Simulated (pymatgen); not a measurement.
# Powder pattern of LuFe₄Ge₂

LuFe₄Ge₂ is orthorhombic, space group Pnnm (No. 58). This is a computed pattern, not a measured one: kinematic neutron intensities for neutrons of 1.909 Å from 0° to 75°, with the atoms at rest, nuclear scattering alone. Lines under 0.5 % of the strongest are left out.

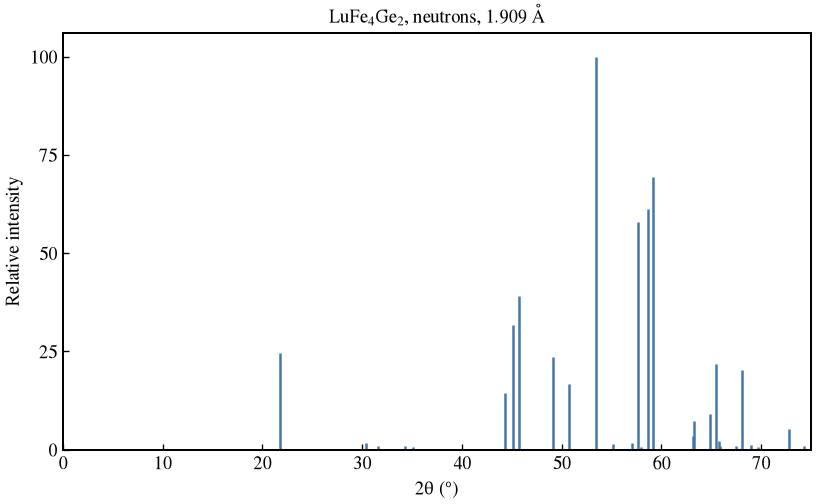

## Questions

1. Where would the line at 45.74° stand with neutrons of 1.54 Å?
2. What d belongs to the highest line, at 2θ = 53.48°?

## Answers

1. The spacing stays at 2.456 Å, so sin θ = 1.54 / (2 × 2.456) = 0.3135 and 2θ = 36.5°.
2. d = λ / (2 sin θ) = 1.9090 / (2 × sin 26.740°) = 2.121 Å; the planes are (221).

Run time: 6 s on 1 thread of Arm Neoverse N1, shared host (pymatgen, neutron powder pattern, LuFe4Ge2).
